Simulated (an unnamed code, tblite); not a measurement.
**Cu(C2H4)(SiH3) (C₂H₇CuSi): removing and adding an electron**

Aim: the energy of removing and adding an electron for Cu(C2H4)(SiH3) (C₂H₇CuSi), by energy differences, and how well orbital energies stand in for it.

Computed with the unnamed code, Gaussian basis. Level: as each input shows.

The runs, in order: charge +1 doublet, at the geometry of the singlet (PBE0-D4/def2-TZVP, PBE-D4/def2-TZVP, r2SCAN-D4/def2-TZVP, LC-ωPBE(0.10)/def2-TZVP, LC-ωPBE(0.15)/def2-TZVP, LC-ωPBE(0.20)/def2-TZVP, LC-ωPBE(0.30)/def2-TZVP); charge -1 doublet, at the geometry of the singlet (PBE0-D4/def2-TZVPD, PBE-D4/def2-TZVPD, r2SCAN-D4/def2-TZVPD, LC-ωPBE(0.10)/def2-TZVP, LC-ωPBE(0.15)/def2-TZVP, LC-ωPBE(0.20)/def2-TZVP, LC-ωPBE(0.30)/def2-TZVP); the starting singlet's energies come from earlier runs.

**1. The geometry**

The singlet was relaxed beforehand with PBE0-D4/def2-SVP.

11 atoms, charge 0, spin multiplicity 1.

Atoms are counted from 1 here; the program's logs count them from 0.

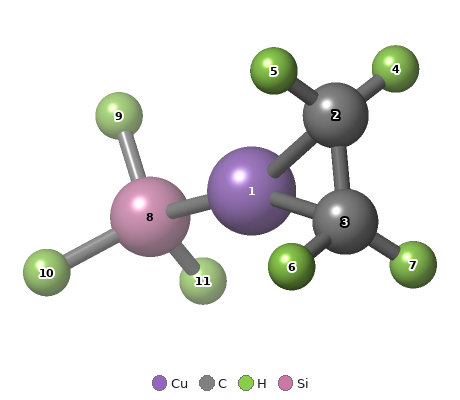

The structure; copper purple, carbon grey, hydrogen green, silicon pink; atoms are numbered from 1 in the order of the file.

Formally the metal is d10. No spin-orbit coupling is included.

**2. Charge +1 doublet at the fixed geometry, first pass, PBE0-D4/def2-SVP**

File in.yaml:

```yaml
crystal:
  periodic: [false, false, false]
  atoms:
    - {symbol: Cu, position_ang: [0.001094, 0.000987, -0.118075]}
    - {symbol: C, position_ang: [0.604938, 0.208445, 1.916899]}
    - {symbol: C, position_ang: [-0.683676, -0.221100, 1.889301]}
    - {symbol: H, position_ang: [1.440408, -0.494781, 2.000236]}
    - {symbol: H, position_ang: [0.851335, 1.272723, 1.994873]}
    - {symbol: H, position_ang: [-1.522122, 0.481405, 1.944193]}
    - {symbol: H, position_ang: [-0.933174, -1.285826, 1.949551]}
    - {symbol: Si, position_ang: [0.044962, 0.007009, -2.426983]}
    - {symbol: H, position_ang: [1.389261, 0.366261, -3.009821]}
    - {symbol: H, position_ang: [-0.905792, 0.982015, -3.073502]}
    - {symbol: H, position_ang: [-0.287234, -1.317148, -3.066682]}
basis:
  gaussian: {orbitals: def2-SVP}
total_charge: 1
magnetization: {spin_polarized: true, initial_magnetization: 1}
hamiltonian: {xc: pbe0, dispersion: d4}
output: {orbitals: {seedname: orbitals}}
```

Started as:

```console
dft run in.yaml --threads 4 --pin off --events-out ev --progress --plain --max-ram 3916MiB
```

What it wrote:

```text
Functional definition: PBE0
  name "PBE0"
  cite "Adamo & Barone, J. Chem. Phys. 110, 6158 (1999) doi:10.1063/1.478522"
  cite "Perdew, Burke & Ernzerhof, Phys. Rev. Lett. 77, 3865 (1996) doi:10.1103/PhysRevLett.77.3865"
  parent pbe
  parameter a = 0.25
  parameter kappa = 0.804
  parameter beta = 0.06672455060314922
  exchange = (1 - a)*pbe_x(kappa = kappa, mu = beta*pi^2/3) + a*exact_x
  correlation = pbe_c(beta = beta)
1170 factors; integrals over basis functions are off by at most 1.3e-3 eV
mean field evaluation 1: about -54660.5185 eV, gradient 6.2e1 eV
mean field evaluation 2: about -53928.0679 eV, gradient 3.6e2 eV
mean field evaluation 4: about -54672.2361 eV, gradient 2.5e1 eV
mean field evaluation 8: about -54674.5738 eV, gradient 5.9e-1 eV
mean field evaluation 16: about -54674.7534 eV, gradient 4.6e-3 eV
mean field -54674.75341632 eV, -2009.2601281708 hartree, gradient 3.4e-5 eV, S^2 0.753613; 0 other end points of the search recorded, 0 dependent functions left out
reference -54674.75346133 eV, -2009.2601298250 hartree; 31, 30 occupied and 81, 82 virtual orbitals, 1170 factors
Total energy: -54674.90258784 eV, -2009.2656101229 hartree
```

It took 2.9 s on 4 threads of Arm Neoverse V1, shared host.

Report: HOMO -13.16 eV, LUMO -10.14 eV (over both spins); ⟨S²⟩ 0.754 (pure: 0.75).

**3. Charge +1 doublet at the fixed geometry, PBE0-D4/def2-TZVP**

start.molden holds the orbitals of an earlier run on this state, given as this run's starting guess.

in.yaml: that of step 2 with these lines changed.

```diff
@@ -15,3 +15,3 @@
 basis:
-  gaussian: {orbitals: def2-SVP}
+  gaussian: {orbitals: def2-TZVP, initial_orbitals: start.molden}
 total_charge: 1
@@ -19,2 +19,3 @@
 hamiltonian: {xc: pbe0, dispersion: d4}
+scf: {omitted_lower_state_checks: [starts]}
 output: {orbitals: {seedname: orbitals}}
```

Launched as before.

What it wrote:

```text
Functional definition: PBE0
  name "PBE0"
  cite "Adamo & Barone, J. Chem. Phys. 110, 6158 (1999) doi:10.1063/1.478522"
  cite "Perdew, Burke & Ernzerhof, Phys. Rev. Lett. 77, 3865 (1996) doi:10.1103/PhysRevLett.77.3865"
  parent pbe
  parameter a = 0.25
  parameter kappa = 0.804
  parameter beta = 0.06672455060314922
  exchange = (1 - a)*pbe_x(kappa = kappa, mu = beta*pi^2/3) + a*exact_x
  correlation = pbe_c(beta = beta)
these checks for a lower state are left out or cut short: starts
1478 factors; their error is unknown
mean field evaluation 1: about -54684.0546 eV, gradient 8.5e1 eV
mean field evaluation 2: about -54686.2461 eV, gradient 3.1e0 eV
mean field evaluation 4: about -54686.3873 eV, gradient 3.0e-1 eV
mean field evaluation 8: about -54686.3876 eV, gradient 5.7e-5 eV
mean field -54686.38761387 eV, -2009.6876770449 hartree, gradient 5.7e-5 eV, S^2 0.754662; 0 other end points of the search recorded, 0 dependent functions left out
reference -54686.38765645 eV, -2009.6876786096 hartree; 31, 30 occupied and 155, 156 virtual orbitals, 1478 factors
Total energy: -54686.53678295 eV, -2009.6931589074 hartree
Checks for a lower state left out: starts
```

Wall time 6 s (4 threads of Arm Neoverse V1, shared host); peak memory 0.65 GiB.

From the report: HOMO -13.17 eV, LUMO -10.09 eV (over both spins); ⟨S²⟩ 0.755 (pure: 0.75).

**4. Charge +1 doublet at the fixed geometry, PBE-D4/def2-TZVP**

in.yaml: that of step 3 with these lines changed.

```diff
@@ -18,3 +18,3 @@
 magnetization: {spin_polarized: true, initial_magnetization: 1}
-hamiltonian: {xc: pbe0, dispersion: d4}
+hamiltonian: {xc: pbe, dispersion: d4}
 scf: {omitted_lower_state_checks: [starts]}
```

The command is unchanged.

What it wrote:

```text
Functional definition: PBE
  name "PBE"
  cite "Perdew, Burke & Ernzerhof, Phys. Rev. Lett. 77, 3865 (1996) doi:10.1103/PhysRevLett.77.3865"
  parent pbe
  parameter kappa = 0.804
  parameter beta = 0.06672455060314922
  exchange = pbe_x(kappa = kappa, mu = beta*pi^2/3)
  correlation = pbe_c(beta = beta)
these checks for a lower state are left out or cut short: starts
1373 factors; their error is unknown
mean field evaluation 1: about -54685.2924 eV, gradient 7.9e0 eV
mean field evaluation 2: about -54685.4711 eV, gradient 3.4e-1 eV
mean field evaluation 4: about -54685.4193 eV, gradient 2.9e-1 eV
mean field evaluation 8: about -54685.4195 eV, gradient 2.3e-5 eV
mean field -54685.41949434 eV, -2009.6520993085 hartree, gradient 2.3e-5 eV, S^2 0.753088; 0 other end points of the search recorded, 0 dependent functions left out
reference -54685.41955186 eV, -2009.6521014222 hartree; 31, 30 occupied and 155, 156 virtual orbitals, 1373 factors
Total energy: -54685.59556684 eV, -2009.6585698532 hartree
Checks for a lower state left out: starts
```

Run time: 3.3 s. Hardware: 4 threads of Arm Neoverse V1, shared host.

HOMO -11.99 eV, LUMO -11.14 eV (over both spins); ⟨S²⟩ 0.753 (pure: 0.75).

**5. Charge +1 doublet at the fixed geometry, r2SCAN-D4/def2-TZVP**

in.yaml: that of step 4 with these lines changed.

```diff
@@ -18,3 +18,3 @@
 magnetization: {spin_polarized: true, initial_magnetization: 1}
-hamiltonian: {xc: pbe, dispersion: d4}
+hamiltonian: {xc: r2scan, dispersion: d4}
 scf: {omitted_lower_state_checks: [starts]}
```

Launched as before.

What it wrote:

```text
Functional definition: r2SCAN
  name "r2SCAN"
  cite "Furness, Kaplan, Ning, Perdew & Sun, J. Phys. Chem. Lett. 11, 8208 (2020) doi:10.1021/acs.jpclett.0c02405"
  cite "Furness, Kaplan, Ning, Perdew & Sun, J. Phys. Chem. Lett. 11, 9248 (2020) doi:10.1021/acs.jpclett.0c03077"
  parent r2scan
  parameter k0 = 0.174
  parameter k1 = 0.065
  parameter a1 = 4.9479
  exchange = r2scan_x(k0 = k0, k1 = k1, a1 = a1)
  correlation = r2scan_c
these checks for a lower state are left out or cut short: starts
1373 factors; their error is unknown
mean field evaluation 1: about -54696.7894 eV, gradient 5.0e0 eV
mean field evaluation 2: about -54696.8628 eV, gradient 2.0e-1 eV
mean field evaluation 4: about -54696.8135 eV, gradient 2.8e-3 eV
mean field -54696.81346305 eV, -2010.0708199354 hartree, gradient 8.0e-5 eV, S^2 0.756789; 0 other end points of the search recorded, 0 dependent functions left out
reference -54696.81348467 eV, -2010.0708207297 hartree; 31, 30 occupied and 155, 156 virtual orbitals, 1373 factors
Total energy: -54696.85590674 eV, -2010.0723797121 hartree
Checks for a lower state left out: starts
```

It took 7.5 s on 4 threads of Arm Neoverse V1, shared host.

Report: HOMO -12.26 eV, LUMO -10.88 eV (over both spins); ⟨S²⟩ 0.757 (pure: 0.75).

**6. Charge +1 doublet at the fixed geometry, LC-ωPBE(0.10)/def2-TZVP**

in.yaml: that of step 5 with these lines changed.

```diff
@@ -18,3 +18,3 @@
 magnetization: {spin_polarized: true, initial_magnetization: 1}
-hamiltonian: {xc: r2scan, dispersion: d4}
+hamiltonian: {xc: {name: LC-wPBE, parameters: {omega: 0.1/bohr}}}
 scf: {omitted_lower_state_checks: [starts]}
```

Same command.

What it wrote (excerpt; [...] marks lines left out):

```text
Functional definition: LC-wPBE
  name "LC-wPBE"
  cite "Vydrov & Scuseria, J. Chem. Phys. 125, 234109 (2006) doi:10.1063/1.2409292"
  cite "Heyd & Scuseria, J. Chem. Phys. 120, 7274 (2004) doi:10.1063/1.1668634"
  cite "Ernzerhof & Perdew, J. Chem. Phys. 109, 3313 (1998) doi:10.1063/1.476928"
  cite "Perdew, Burke & Ernzerhof, Phys. Rev. Lett. 77, 3865 (1996) doi:10.1103/PhysRevLett.77.3865"
  parent pbe
[...]
  with omega = 0.1/bohr from the input
[...]
1373 factors; their error is unknown
95 factors; integrals over basis functions are off by at most 6.8e-7 eV
[...]
mean field -54686.95702488 eV, -2009.7086025135 hartree, gradient 1.2e-5 eV, S^2 0.753285; 0 other end points of the search recorded, 0 dependent functions left out
reference -54686.95702506 eV, -2009.7086025203 hartree; 31, 30 occupied and 155, 156 virtual orbitals, 1373 factors
Total energy: -54686.95702506 eV, -2009.7086025203 hartree
Checks for a lower state left out: starts
```

Run time: 5.5 s. Hardware: 4 threads of Arm Neoverse V1, shared host.

Report: HOMO -13.48 eV, LUMO -9.75 eV (over both spins); ⟨S²⟩ 0.753 (pure: 0.75).

**7. Charge +1 doublet at the fixed geometry, LC-ωPBE(0.15)/def2-TZVP**

in.yaml: that of step 6 with these lines changed.

```diff
@@ -18,3 +18,3 @@
 magnetization: {spin_polarized: true, initial_magnetization: 1}
-hamiltonian: {xc: {name: LC-wPBE, parameters: {omega: 0.1/bohr}}}
+hamiltonian: {xc: {name: LC-wPBE, parameters: {omega: 0.15/bohr}}}
 scf: {omitted_lower_state_checks: [starts]}
```

The command is unchanged.

What it wrote (excerpt; [...] marks lines left out):

```text
Functional definition: LC-wPBE
  name "LC-wPBE"
  cite "Vydrov & Scuseria, J. Chem. Phys. 125, 234109 (2006) doi:10.1063/1.2409292"
  cite "Heyd & Scuseria, J. Chem. Phys. 120, 7274 (2004) doi:10.1063/1.1668634"
  cite "Ernzerhof & Perdew, J. Chem. Phys. 109, 3313 (1998) doi:10.1063/1.476928"
  cite "Perdew, Burke & Ernzerhof, Phys. Rev. Lett. 77, 3865 (1996) doi:10.1103/PhysRevLett.77.3865"
  parent pbe
[...]
  with omega = 0.15/bohr from the input
[...]
1373 factors; their error is unknown
178 factors; integrals over basis functions are off by at most 1.8e-6 eV
[...]
mean field -54687.35605458 eV, -2009.7232665845 hartree, gradient 7.5e-5 eV, S^2 0.753764; 0 other end points of the search recorded, 0 dependent functions left out
reference -54687.35605466 eV, -2009.7232665873 hartree; 31, 30 occupied and 155, 156 virtual orbitals, 1373 factors
Total energy: -54687.35605466 eV, -2009.7232665873 hartree
Checks for a lower state left out: starts
```

It took 4.4 s on 4 threads of Arm Neoverse V1, shared host.

From the report: HOMO -14.10 eV, LUMO -9.20 eV (over both spins); ⟨S²⟩ 0.754 (pure: 0.75).

**8. Charge +1 doublet at the fixed geometry, LC-ωPBE(0.20)/def2-TZVP**

in.yaml: that of step 7 with these lines changed.

```diff
@@ -18,3 +18,3 @@
 magnetization: {spin_polarized: true, initial_magnetization: 1}
-hamiltonian: {xc: {name: LC-wPBE, parameters: {omega: 0.15/bohr}}}
+hamiltonian: {xc: {name: LC-wPBE, parameters: {omega: 0.2/bohr}}}
 scf: {omitted_lower_state_checks: [starts]}
```

Launched as before.

What it wrote (excerpt; [...] marks lines left out):

```text
Functional definition: LC-wPBE
  name "LC-wPBE"
  cite "Vydrov & Scuseria, J. Chem. Phys. 125, 234109 (2006) doi:10.1063/1.2409292"
  cite "Heyd & Scuseria, J. Chem. Phys. 120, 7274 (2004) doi:10.1063/1.1668634"
  cite "Ernzerhof & Perdew, J. Chem. Phys. 109, 3313 (1998) doi:10.1063/1.476928"
  cite "Perdew, Burke & Ernzerhof, Phys. Rev. Lett. 77, 3865 (1996) doi:10.1103/PhysRevLett.77.3865"
  parent pbe
[...]
  with omega = 0.2/bohr from the input
[...]
1373 factors; their error is unknown
238 factors; integrals over basis functions are off by at most 8.0e-6 eV
[...]
mean field -54687.81133367 eV, -2009.7399977823 hartree, gradient 7.2e-5 eV, S^2 0.754574; 0 other end points of the search recorded, 0 dependent functions left out
reference -54687.81133371 eV, -2009.7399977838 hartree; 31, 30 occupied and 155, 156 virtual orbitals, 1373 factors
Total energy: -54687.81133371 eV, -2009.7399977838 hartree
Checks for a lower state left out: starts
```

Run time: 4.3 s. Hardware: 4 threads of Arm Neoverse V1, shared host.

From the report: HOMO -14.62 eV, LUMO -8.76 eV (over both spins); ⟨S²⟩ 0.755 (pure: 0.75).

**9. Charge +1 doublet at the fixed geometry, LC-ωPBE(0.30)/def2-TZVP**

in.yaml: that of step 8 with these lines changed.

```diff
@@ -18,3 +18,3 @@
 magnetization: {spin_polarized: true, initial_magnetization: 1}
-hamiltonian: {xc: {name: LC-wPBE, parameters: {omega: 0.2/bohr}}}
+hamiltonian: {xc: {name: LC-wPBE, parameters: {omega: 0.3/bohr}}}
 scf: {omitted_lower_state_checks: [starts]}
```

Same command.

What it wrote (excerpt; [...] marks lines left out):

```text
Functional definition: LC-wPBE
  name "LC-wPBE"
  cite "Vydrov & Scuseria, J. Chem. Phys. 125, 234109 (2006) doi:10.1063/1.2409292"
  cite "Heyd & Scuseria, J. Chem. Phys. 120, 7274 (2004) doi:10.1063/1.1668634"
  cite "Ernzerhof & Perdew, J. Chem. Phys. 109, 3313 (1998) doi:10.1063/1.476928"
  cite "Perdew, Burke & Ernzerhof, Phys. Rev. Lett. 77, 3865 (1996) doi:10.1103/PhysRevLett.77.3865"
  parent pbe
[...]
  with omega = 0.3/bohr from the input
[...]
1373 factors; their error is unknown
356 factors; integrals over basis functions are off by at most 1.4e-5 eV
[...]
mean field -54688.72168997 eV, -2009.7734527595 hartree, gradient 6.4e-5 eV, S^2 0.756686; 0 other end points of the search recorded, 0 dependent functions left out
reference -54688.72168999 eV, -2009.7734527602 hartree; 31, 30 occupied and 155, 156 virtual orbitals, 1373 factors
Total energy: -54688.72168999 eV, -2009.7734527602 hartree
Checks for a lower state left out: starts
```

Wall time 4.6 s (4 threads of Arm Neoverse V1, shared host).

Report: HOMO -15.41 eV, LUMO -8.11 eV (over both spins); ⟨S²⟩ 0.757 (pure: 0.75).

**10. Vertical ionisation energy**

Charged state less starting state, singlet to doublet; the starting state's energies are those of its earlier runs.

```
              level  vertical ionisation energy (eV)   time
   PBE-D4/def2-TZVP                            +8.30  5.3 s
r2SCAN-D4/def2-TZVP                            +8.24   12 s
  PBE0-D4/def2-TZVP                            +8.20  8.8 s
```

Times add the two runs; a level without a time comes out of a correlated run.

Beside −ε(HOMO) of the starting state:

```
              level  −ε(HOMO) (eV)  by difference (eV)  mismatch (eV)
   PBE-D4/def2-TZVP           5.42                8.30          -2.88
r2SCAN-D4/def2-TZVP           5.55                8.24          -2.69
  PBE0-D4/def2-TZVP           6.25                8.20          -1.94
```

Tuning ω of LC-ωPBE, so that −ε(HOMO) meets the ionisation energy:

```
ω (1/bohr)  −ε(HOMO) (eV)  by difference (eV)
       0.1           6.89                8.32
      0.15           7.45                8.32
       0.2           7.88                8.32
       0.3           8.45                8.29
```

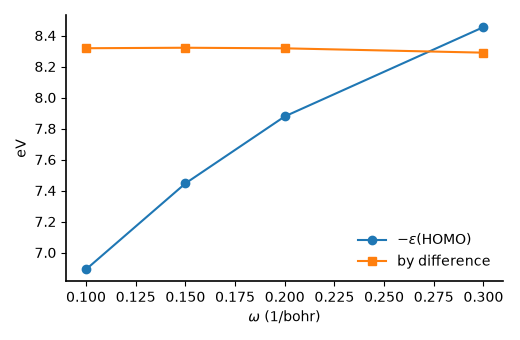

Both estimates against ω; the tuned value is where they cross.

**11. Charge -1 doublet at the fixed geometry, first pass, PBE0-D4/def2-SVP**

in.yaml: that of step 9 with these lines changed.

```diff
@@ -15,7 +15,6 @@
 basis:
-  gaussian: {orbitals: def2-TZVP, initial_orbitals: start.molden}
-total_charge: 1
+  gaussian: {orbitals: def2-SVP}
+total_charge: -1
 magnetization: {spin_polarized: true, initial_magnetization: 1}
-hamiltonian: {xc: {name: LC-wPBE, parameters: {omega: 0.3/bohr}}}
-scf: {omitted_lower_state_checks: [starts]}
+hamiltonian: {xc: pbe0, dispersion: d4}
 output: {orbitals: {seedname: orbitals}}
```

Launched as before.

What it wrote:

```text
Functional definition: PBE0
  name "PBE0"
  cite "Adamo & Barone, J. Chem. Phys. 110, 6158 (1999) doi:10.1063/1.478522"
  cite "Perdew, Burke & Ernzerhof, Phys. Rev. Lett. 77, 3865 (1996) doi:10.1103/PhysRevLett.77.3865"
  parent pbe
  parameter a = 0.25
  parameter kappa = 0.804
  parameter beta = 0.06672455060314922
  exchange = (1 - a)*pbe_x(kappa = kappa, mu = beta*pi^2/3) + a*exact_x
  correlation = pbe_c(beta = beta)
1170 factors; integrals over basis functions are off by at most 1.3e-3 eV
mean field evaluation 1: about -54674.5837 eV, gradient 4.7e1 eV
mean field evaluation 2: about -54655.2925 eV, gradient 8.2e1 eV
mean field evaluation 4: about -54682.5189 eV, gradient 3.4e0 eV
mean field evaluation 8: about -54682.7662 eV, gradient 2.4e-1 eV
mean field evaluation 16: about -54682.7666 eV, gradient 1.8e-4 eV
mean field -54682.76655323 eV, -2009.5546055207 hartree, gradient 4.1e-5 eV, S^2 0.754452; 0 other end points of the search recorded, 0 dependent functions left out
reference -54682.76659901 eV, -2009.5546072032 hartree; 32, 31 occupied and 80, 81 virtual orbitals, 1170 factors
Total energy: -54682.97428590 eV, -2009.5622395556 hartree
```

Wall time 2.6 s (4 threads of Arm Neoverse V1, shared host).

From the report: HOMO 2.08 eV, LUMO 4.57 eV (over both spins); ⟨S²⟩ 0.754 (pure: 0.75). Doubts: highest occupied level lies above zero.

**12. Charge -1 doublet at the fixed geometry, PBE0-D4/def2-TZVPD**

in.yaml: that of step 11 with these lines changed.

```diff
@@ -15,3 +15,3 @@
 basis:
-  gaussian: {orbitals: def2-SVP}
+  gaussian: {orbitals: def2-TZVPD, initial_orbitals: start.molden}
 total_charge: -1
@@ -19,2 +19,3 @@
 hamiltonian: {xc: pbe0, dispersion: d4}
+scf: {omitted_lower_state_checks: [starts]}
 output: {orbitals: {seedname: orbitals}}
```

Same command.

What it wrote:

```text
Functional definition: PBE0
  name "PBE0"
  cite "Adamo & Barone, J. Chem. Phys. 110, 6158 (1999) doi:10.1063/1.478522"
  cite "Perdew, Burke & Ernzerhof, Phys. Rev. Lett. 77, 3865 (1996) doi:10.1103/PhysRevLett.77.3865"
  parent pbe
  parameter a = 0.25
  parameter kappa = 0.804
  parameter beta = 0.06672455060314922
  exchange = (1 - a)*pbe_x(kappa = kappa, mu = beta*pi^2/3) + a*exact_x
  correlation = pbe_c(beta = beta)
these checks for a lower state are left out or cut short: starts
1549 factors; their error is unknown
mean field evaluation 1: about -54691.9066 eV, gradient 8.6e1 eV
mean field evaluation 2: about -54694.4835 eV, gradient 4.0e0 eV
mean field evaluation 4: about -54694.8171 eV, gradient 2.8e-2 eV
mean field evaluation 8: about -54694.9270 eV, gradient 2.7e-5 eV
mean field -54694.92703772 eV, -2010.0014950831 hartree, gradient 4.9e-5 eV, S^2 0.755118; 0 other end points of the search recorded, 0 dependent functions left out
reference -54694.92709415 eV, -2010.0014971569 hartree; 32, 31 occupied and 196, 197 virtual orbitals, 1549 factors
Total energy: -54695.13478104 eV, -2010.0091295092 hartree
Checks for a lower state left out: starts
```

Run time: 10 s. Hardware: 4 threads of Arm Neoverse V1, shared host; peak memory 0.92 GiB.

Report: HOMO 1.34 eV, LUMO 3.54 eV (over both spins); ⟨S²⟩ 0.755 (pure: 0.75). Doubts: highest occupied level lies above zero.

**13. Charge -1 doublet at the fixed geometry, PBE-D4/def2-TZVPD**

in.yaml: that of step 12 with these lines changed.

```diff
@@ -18,3 +18,3 @@
 magnetization: {spin_polarized: true, initial_magnetization: 1}
-hamiltonian: {xc: pbe0, dispersion: d4}
+hamiltonian: {xc: pbe, dispersion: d4}
 scf: {omitted_lower_state_checks: [starts]}
```

Launched as before.

What it wrote:

```text
Functional definition: PBE
  name "PBE"
  cite "Perdew, Burke & Ernzerhof, Phys. Rev. Lett. 77, 3865 (1996) doi:10.1103/PhysRevLett.77.3865"
  parent pbe
  parameter kappa = 0.804
  parameter beta = 0.06672455060314922
  exchange = pbe_x(kappa = kappa, mu = beta*pi^2/3)
  correlation = pbe_c(beta = beta)
these checks for a lower state are left out or cut short: starts
1449 factors; their error is unknown
mean field evaluation 1: about -54693.9716 eV, gradient 7.9e0 eV
mean field evaluation 2: about -54694.1455 eV, gradient 3.3e-1 eV
mean field evaluation 4: about -54694.1085 eV, gradient 3.1e-3 eV
mean field -54694.10848180 eV, -2009.9714137080 hartree, gradient 5.8e-5 eV, S^2 0.752869; 0 other end points of the search recorded, 0 dependent functions left out
reference -54694.10855525 eV, -2009.9714164070 hartree; 32, 31 occupied and 196, 197 virtual orbitals, 1449 factors
Total energy: -54694.35405543 eV, -2009.9804383722 hartree
Checks for a lower state left out: starts
```

It took 5.5 s on 4 threads of Arm Neoverse V1, shared host.

Report: HOMO 2.03 eV, LUMO 2.66 eV (over both spins); ⟨S²⟩ 0.753 (pure: 0.75). Doubts: highest occupied level lies above zero.

[end of part 1 of 2]
